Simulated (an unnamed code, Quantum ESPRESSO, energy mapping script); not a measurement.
# CrBr2: J from the energies of magnetic orders, part 2 of 3

Wanted: the magnetic order of CrBr2, its couplings and an estimate of its ordering temperature, by PBE+U (3.15 eV), QE, GBRV.

PBE with U = 3.15 eV on Cr d, ortho-atomic projectors; plane waves, U on orthogonalised atomic orbitals unless named otherwise, collinear spin, no spin–orbit coupling.

So far. Step 3 (Order 1: parallel, cell A of 6 atoms): The run ends ferromagnetic.

### 4. Order 2: compensated +−, cell A of 6 atoms

Level of this step: PBE with U = 3.15 eV on Cr d, ortho-atomic projectors, GBRV potentials (Quantum ESPRESSO).

This order reverses 2 of the 2 neighbours at 3.66 Å, 2 of the 4 neighbours at 4.17 Å and 0 of the 2 neighbours at 6.51 Å, counted for an average magnetic atom.

File pw.in:

```
&control
  calculation = 'scf'
  prefix = 'pw'
  outdir = './tmp/'
  pseudo_dir = './pseudo/'
  verbosity = 'low'
/
&system
  ibrav = 0
  nat = 6
  ntyp = 3
  ecutwfc = 45
  ecutrho = 360
  nbnd = 40
  occupations = 'smearing'
  smearing = 'fd'
  degauss = 0.00367493
  nspin = 2
  starting_magnetization(1) = 0.2143
  starting_magnetization(2) = -0.2143
/
&electrons
  conv_thr = 1.5e-08
  electron_maxstep = 120
  mixing_beta = 0.3
  mixing_mode = 'plain'
/
ATOMIC_SPECIES
  Cr1 51.9961 Cr.upf
  Cr2 51.9961 Cr.upf
  Br 79.9040 Br.upf
CELL_PARAMETERS angstrom
  3.74466900 -1.83105500 0.00000000
  0.72684700 0.00000000 -6.46594600
  3.74466900 5.49316500 0.00000000
ATOMIC_POSITIONS crystal
  Cr1 0.00000000 0.00000000 0.00000000
  Cr2 0.50000000 0.00000000 0.50000000
  Br 0.96866100 0.76677200 0.32288700
  Br 0.46866100 0.76677200 0.82288700
  Br 0.53133900 0.23322800 0.17711300
  Br 0.03133900 0.23322800 0.67711300
K_POINTS automatic
  6 4 4 0 0 0
HUBBARD {ortho-atomic}
U Cr1-3d 3.15
U Cr2-3d 3.15
```

Started as:

```bash
OMP_NUM_THREADS=1 mpirun -n 4 pw.x -nk 4 -in pw.in > pw.out
```

The log of the run:

```text
[banner, memory and clock lines left out]
Program PWSCF v.7.5 starts
[...]
unit-cell volume          =    1196.7502 (a.u.)^3
     number of atoms/cell      =            6
[...]
number of electrons       =        56.00
     number of Kohn-Sham states=           40
     kinetic-energy cutoff     =      45.0000  Ry
     charge density cutoff     =     360.0000  Ry
     scf convergence threshold =      1.5E-08
[...]
Exchange-correlation=  SLA  PW   PBX  PBC
[...]
Hubbard projectors: ortho-atomic
     Hubbard parameters of DFT+U (Dudarev formulation) in eV:
[...]
atomic species   magnetization
[...]
2 Sym. Ops., with inversion, found
[...]
number of k points=    52  Fermi-Dirac smearing, width (Ry)=  0.0037
[...]
Number of occupied Hubbard levels =    6.8000
     Atomic wfc used for Hubbard projectors are orthogonalized
[...]
iteration #  1     ecut=    45.00 Ry     beta= 0.30
[...]
Number of occupied Hubbard levels =    8.9109
[...]
total energy              =    -538.46015671 Ry
     estimated scf accuracy    <       0.32804754 Ry
     total magnetization       =    -0.00 Bohr mag/cell
     absolute magnetization    =     8.35 Bohr mag/cell
     iteration #  2     ecut=    45.00 Ry     beta= 0.30
[...]
total energy              =    -538.51364963 Ry
     estimated scf accuracy    <       0.07600872 Ry
     total magnetization       =    -0.00 Bohr mag/cell
     absolute magnetization    =     8.28 Bohr mag/cell
     iteration #  3     ecut=    45.00 Ry     beta= 0.30
[...]
total energy              =    -538.53389704 Ry
     estimated scf accuracy    <       0.02096533 Ry
     total magnetization       =    -0.00 Bohr mag/cell
     absolute magnetization    =     8.39 Bohr mag/cell
[...]
total energy              =    -538.54259356 Ry
[...]
iteration # 12     ecut=    45.00 Ry     beta= 0.30
[...]
total energy              =    -538.54259370 Ry
     estimated scf accuracy    <       0.00000004 Ry
     total magnetization       =    -0.00 Bohr mag/cell
     absolute magnetization    =     8.45 Bohr mag/cell
     iteration # 13     ecut=    45.00 Ry     beta= 0.30
[...]
Magnetic moment per site  (integrated on atomic sphere of radius R)
     atom   1 (R=0.252)  charge= 12.0806  magn=  3.5820
     atom   2 (R=0.252)  charge= 12.0808  magn= -3.5821
     atom   3 (R=0.252)  charge=  4.8623  magn= -0.0107
     atom   4 (R=0.252)  charge=  4.8623  magn=  0.0107
     atom   5 (R=0.252)  charge=  4.8623  magn=  0.0107
     atom   6 (R=0.252)  charge=  4.8623  magn= -0.0107
     End of self-consistent calculation
     =================== HUBBARD OCCUPATIONS ===================
     ------------------------ ATOM    1 ------------------------
     Tr[ns(  1)] (up, down, total) =   4.21487  0.23236  4.44723
     Atomic magnetic moment for atom   1 =   3.98251
     SPIN  1
     eigenvalues:
       0.282  0.975  0.985  0.986  0.987
     eigenvectors (columns):
       0.000  0.052 -0.507 -0.154  0.846
       0.004 -0.769  0.529 -0.039  0.357
[...]
occupation matrix ns (before diag.):
[...]
SPIN  2
     eigenvalues:
[...]
eigenvectors (columns):
[...]
occupation matrix ns (before diag.):
[...]
------------------------ ATOM    2 ------------------------
     Tr[ns(  2)] (up, down, total) =   0.23236  4.21487  4.44722
     Atomic magnetic moment for atom   2 =  -3.98251
     SPIN  1
     eigenvalues:
[...]
eigenvectors (columns):
[...]
occupation matrix ns (before diag.):
[...]
SPIN  2
     eigenvalues:
[...]
eigenvectors (columns):
[...]
occupation matrix ns (before diag.):
[...]
-0.000 -0.005 -0.001  0.981  0.001
       0.000  0.002  0.314  0.001  0.794
     Number of occupied Hubbard levels =    8.8945
     Number of k-points >= 100: set verbosity='high' to print the bands.
     the Fermi energy is     4.4699 ev
!    total energy              =    -538.54259383 Ry
     estimated scf accuracy    <          8.8E-09 Ry
     smearing contrib. (-TS)   =      -0.00000000 Ry
     internal energy E=F+TS    =    -538.54259383 Ry
     The total energy is F=E-TS. E is the sum of the following terms:
     one-electron contribution =    -347.69225309 Ry
     hartree contribution      =     188.74614705 Ry
     xc contribution           =    -149.90133266 Ry
     ewald contribution        =    -229.80619960 Ry
     Hubbard energy            =       0.11104448 Ry
     total magnetization       =     0.00 Bohr mag/cell
     absolute magnetization    =     8.45 Bohr mag/cell
     convergence has been achieved in  13 iterations
```

Spin moment in the sphere by atom:

| atom | spin moment in the sphere (μB) |
| --- | --- |
| Cr1 | 3.58 |
| Cr2 | -3.58 |
| Br3 | -0.01 |
| Br4 | 0.01 |
| Br5 | 0.01 |
| Br6 | -0.01 |

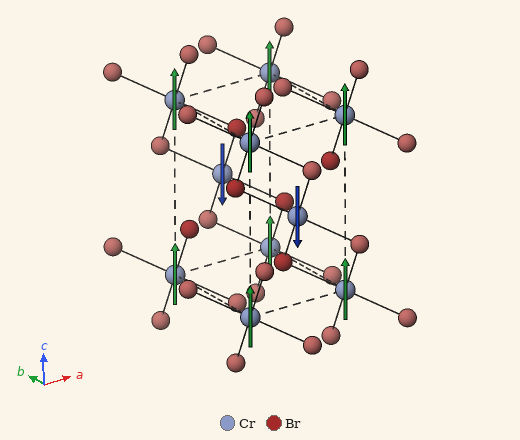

Spin moment in the sphere as arrows, the longest 3.58 μB. Up and down stand for the sign. Arrows give size and sign along the axis of quantisation, drawn up and down the page. The two directions have two colours. Some periodic images of atoms are drawn too.

The run ends antiferromagnetic, 4.05 meV a magnetic atom below the parallel order of its cell, a difference that unlike orbital or electronic states can set, not exchange alone.

### 5. Parallel start in cell B (6 atoms)

The parallel order again, as the reference for this cell.

This run holds the same structure in another cell (a 4.168 → 3.662 Å, b 6.507 → 7.367 Å, c 6.648 → 7.489 Å, α 86.4 → 114.2°, β 81.8 → 90.0°, γ 84.2 → 104.4°).

File pw.in:

```
&control
  calculation = 'scf'
  prefix = 'pw'
  outdir = './tmp/'
  pseudo_dir = './pseudo/'
  verbosity = 'low'
/
&system
  ibrav = 0
  nat = 6
  ntyp = 2
  ecutwfc = 45
  ecutrho = 360
  nbnd = 44
  occupations = 'smearing'
  smearing = 'fd'
  degauss = 0.00367493
  nspin = 2
  starting_magnetization(1) = 0.2143
/
&electrons
  conv_thr = 1.5e-08
  electron_maxstep = 120
  mixing_beta = 0.3
  mixing_mode = 'plain'
/
ATOMIC_SPECIES
  Cr 51.9961 Cr.upf
  Br 79.9040 Br.upf
CELL_PARAMETERS angstrom
  0.00000000 -3.66211000 0.00000000
  -3.01782200 1.83105500 -6.46594600
  7.48933800 0.00000000 0.00000000
ATOMIC_POSITIONS crystal
  Cr 0.00000000 0.00000000 0.00000000
  Cr 0.50000000 0.00000000 0.50000000
  Br 0.88338600 0.76677200 0.52916000
  Br 0.38338600 0.76677200 0.02916000
  Br 0.61661400 0.23322800 0.97084000
  Br 0.11661400 0.23322800 0.47084000
K_POINTS automatic
  7 7 4 0 0 0
HUBBARD {ortho-atomic}
U Cr-3d 3.15
```

The log of the run:

```text
[banner, memory and clock lines left out]
Program PWSCF v.7.5 starts
[...]
unit-cell volume          =    1196.7502 (a.u.)^3
     number of atoms/cell      =            6
[...]
number of electrons       =        56.00
     number of Kohn-Sham states=           44
     kinetic-energy cutoff     =      45.0000  Ry
     charge density cutoff     =     360.0000  Ry
[...]
The total energy is F=E-TS. E is the sum of the following terms:
     one-electron contribution =    -347.70740506 Ry
     hartree contribution      =     188.76927045 Ry
     xc contribution           =    -149.90726853 Ry
     ewald contribution        =    -229.80619960 Ry
     Hubbard energy            =       0.10961158 Ry
     total magnetization       =     8.00 Bohr mag/cell
     absolute magnetization    =     8.52 Bohr mag/cell
     convergence has been achieved in  13 iterations
[key lines of the parts left out:]
!    total energy              =    -538.54199116 Ry
the Fermi energy is     4.5698 ev
```

The run ends ferromagnetic. For each magnetic atom its energy differs from the parallel run of the first cell by 0.05 meV, an error that one common reference would have brought in.

### 6. Order 4: compensated +−, cell B of 6 atoms

This order reverses 0 of the 2 neighbours at 3.66 Å, 4 of the 4 neighbours at 4.17 Å and 2 of the 2 neighbours at 6.51 Å, counted for an average magnetic atom.

pw.in, as its differences from that of step 5:

```diff
@@ -10,6 +10,6 @@
   nat = 6
-  ntyp = 2
+  ntyp = 3
   ecutwfc = 45
   ecutrho = 360
-  nbnd = 44
+  nbnd = 40
   occupations = 'smearing'
@@ -19,2 +19,3 @@
   starting_magnetization(1) = 0.2143
+  starting_magnetization(2) = -0.2143
 /
@@ -27,3 +28,4 @@
 ATOMIC_SPECIES
-  Cr 51.9961 Cr.upf
+  Cr1 51.9961 Cr.upf
+  Cr2 51.9961 Cr.upf
   Br 79.9040 Br.upf
@@ -34,4 +36,4 @@
 ATOMIC_POSITIONS crystal
-  Cr 0.00000000 0.00000000 0.00000000
-  Cr 0.50000000 0.00000000 0.50000000
+  Cr1 0.00000000 0.00000000 0.00000000
+  Cr2 0.50000000 0.00000000 0.50000000
   Br 0.88338600 0.76677200 0.52916000
@@ -43,2 +45,3 @@
 HUBBARD {ortho-atomic}
-U Cr-3d 3.15
+U Cr1-3d 3.15
+U Cr2-3d 3.15
```

The log of the run:

```text
[banner, memory and clock lines left out]
Program PWSCF v.7.5 starts
[...]
unit-cell volume          =    1196.7502 (a.u.)^3
     number of atoms/cell      =            6
[...]
number of electrons       =        56.00
     number of Kohn-Sham states=           40
     kinetic-energy cutoff     =      45.0000  Ry
     charge density cutoff     =     360.0000  Ry
[...]
The total energy is F=E-TS. E is the sum of the following terms:
     one-electron contribution =    -347.69784359 Ry
     hartree contribution      =     188.75337090 Ry
     xc contribution           =    -149.90275061 Ry
     ewald contribution        =    -229.80619960 Ry
     Hubbard energy            =       0.11049465 Ry
     total magnetization       =    -0.00 Bohr mag/cell
     absolute magnetization    =     8.50 Bohr mag/cell
     convergence has been achieved in  12 iterations
[key lines of the parts left out:]
!    total energy              =    -538.54292825 Ry
the Fermi energy is     4.4725 ev
```

The run ends antiferromagnetic, 6.37 meV a magnetic atom below the parallel order of its cell, a difference that unlike orbital or electronic states can set, not exchange alone.

### 7. Run 5 (parallel; cell C, 6 atoms)

The parallel order again, as the reference for this cell.

This run holds the same structure in another cell (b 7.367 → 4.168 Å, c 7.489 → 13.013 Å, α 114.2 → 95.8°, γ 104.4 → 116.1°).

File pw.in:

```
&control
  calculation = 'scf'
  prefix = 'pw'
  outdir = './tmp/'
  pseudo_dir = './pseudo/'
  verbosity = 'low'
/
&system
  ibrav = 0
  nat = 6
  ntyp = 2
  ecutwfc = 45
  ecutrho = 360
  nbnd = 44
  occupations = 'smearing'
  smearing = 'fd'
  degauss = 0.00367493
  nspin = 2
  starting_magnetization(1) = 0.2143
/
&electrons
  conv_thr = 1.5e-08
  electron_maxstep = 120
  mixing_beta = 0.3
  mixing_mode = 'plain'
/
ATOMIC_SPECIES
  Cr 51.9961 Cr.upf
  Br 79.9040 Br.upf
CELL_PARAMETERS angstrom
  0.00000000 -3.66211000 0.00000000
  -3.74466900 1.83105500 0.00000000
  1.45369400 0.00000000 -12.93189200
ATOMIC_POSITIONS crystal
  Cr 0.00000000 0.00000000 0.50000000
  Cr 0.00000000 0.00000000 0.00000000
  Br 0.35422600 0.70845200 0.38338600
  Br 0.35422600 0.70845200 0.88338600
  Br 0.64577400 0.29154800 0.11661400
  Br 0.64577400 0.29154800 0.61661400
K_POINTS automatic
  7 7 2 0 0 0
HUBBARD {ortho-atomic}
U Cr-3d 3.15
```

The log of the run:

```text
[banner, memory and clock lines left out]
Program PWSCF v.7.5 starts
[...]
unit-cell volume          =    1196.7502 (a.u.)^3
     number of atoms/cell      =            6
[...]
number of electrons       =        56.00
     number of Kohn-Sham states=           44
     kinetic-energy cutoff     =      45.0000  Ry
     charge density cutoff     =     360.0000  Ry
[...]
The total energy is F=E-TS. E is the sum of the following terms:
     one-electron contribution =    -347.70740308 Ry
     hartree contribution      =     188.76926473 Ry
     xc contribution           =    -149.90726624 Ry
     ewald contribution        =    -229.80619960 Ry
     Hubbard energy            =       0.10961227 Ry
     total magnetization       =     8.00 Bohr mag/cell
     absolute magnetization    =     8.52 Bohr mag/cell
     convergence has been achieved in  13 iterations
[key lines of the parts left out:]
!    total energy              =    -538.54199191 Ry
the Fermi energy is     4.5697 ev
```

The run ends ferromagnetic. For each magnetic atom its energy differs from the parallel run of the first cell by 0.04 meV, an error that one common reference would have brought in.

### 8. Compensated +− start in cell C (6 atoms)

This order reverses 0 of the 2 neighbours at 3.66 Å, 0 of the 4 neighbours at 4.17 Å and 2 of the 2 neighbours at 6.51 Å, counted for an average magnetic atom.

pw.in, as its differences from that of step 7:

```diff
@@ -10,6 +10,6 @@
   nat = 6
-  ntyp = 2
+  ntyp = 3
   ecutwfc = 45
   ecutrho = 360
-  nbnd = 44
+  nbnd = 40
   occupations = 'smearing'
@@ -19,2 +19,3 @@
   starting_magnetization(1) = 0.2143
+  starting_magnetization(2) = -0.2143
 /
@@ -27,3 +28,4 @@
 ATOMIC_SPECIES
-  Cr 51.9961 Cr.upf
+  Cr1 51.9961 Cr.upf
+  Cr2 51.9961 Cr.upf
   Br 79.9040 Br.upf
@@ -34,4 +36,4 @@
 ATOMIC_POSITIONS crystal
-  Cr 0.00000000 0.00000000 0.50000000
-  Cr 0.00000000 0.00000000 0.00000000
+  Cr1 0.00000000 0.00000000 0.50000000
+  Cr2 0.00000000 0.00000000 0.00000000
   Br 0.35422600 0.70845200 0.38338600
@@ -43,2 +45,3 @@
 HUBBARD {ortho-atomic}
-U Cr-3d 3.15
+U Cr1-3d 3.15
+U Cr2-3d 3.15
```

The log of the run:

```text
[banner, memory and clock lines left out]
Program PWSCF v.7.5 starts
[...]
unit-cell volume          =    1196.7502 (a.u.)^3
     number of atoms/cell      =            6
[...]
number of electrons       =        56.00
     number of Kohn-Sham states=           40
     kinetic-energy cutoff     =      45.0000  Ry
     charge density cutoff     =     360.0000  Ry
[...]
The total energy is F=E-TS. E is the sum of the following terms:
     one-electron contribution =    -347.70822336 Ry
     hartree contribution      =     188.77022402 Ry
     xc contribution           =    -149.90738170 Ry
     ewald contribution        =    -229.80619960 Ry
     Hubbard energy            =       0.10958712 Ry
     total magnetization       =     0.00 Bohr mag/cell
     absolute magnetization    =     8.52 Bohr mag/cell
     convergence has been achieved in  14 iterations
[key lines of the parts left out:]
!    total energy              =    -538.54199353 Ry
the Fermi energy is     4.5965 ev
```

The run ends antiferromagnetic, 0.01 meV a magnetic atom below the parallel order of its cell, a difference that unlike orbital or electronic states can set, not exchange alone.

(Continued in part 3 of 3.)

[Logs and program files are shortened in this print: banners, set-up blocks, solver, clock and traceback lines can be left out without a mark of their own.]

[Logs are printed without paths, hosts, clocks, repeated set-up lines and the standing remarks that a program may print on its own settings, such as how far it seeks lower states.]

[Hosts, paths, dates, database ids (printed as entryN), source tags and the programs' standing remarks are cut or masked in the printed files.]

[Where a cell is said to come from a database of computed structures, the database is the Materials Project.]
